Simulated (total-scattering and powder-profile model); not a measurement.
# Lines and peaks in the powder pattern of Mn₃Si

Mn₃Si, cubic, space group Fm3̄m (No. 225); a = 5.722 Å. The scan is simulated, not measured: kinematic lines for neutrons of 2.41 Å (nuclear scattering alone), an instrument's peak width, crystallites of 25 nm, a background and counting noise; each point is the mean of four steps.

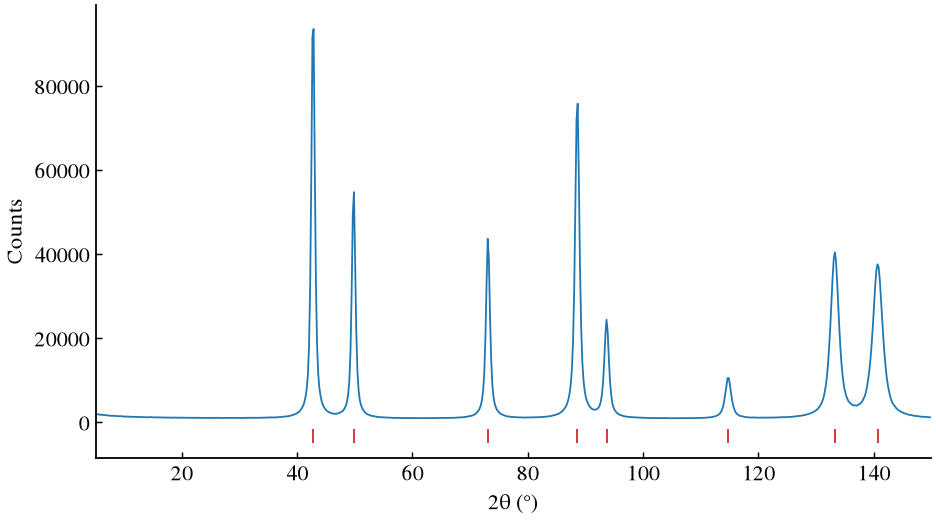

The ticks mark the lines that reach 0.4 % of the strongest; all eight that reach 3 % of the strongest form maxima of their own. The highest peak, at 42.78°, is (111) with d = 3.304 Å.
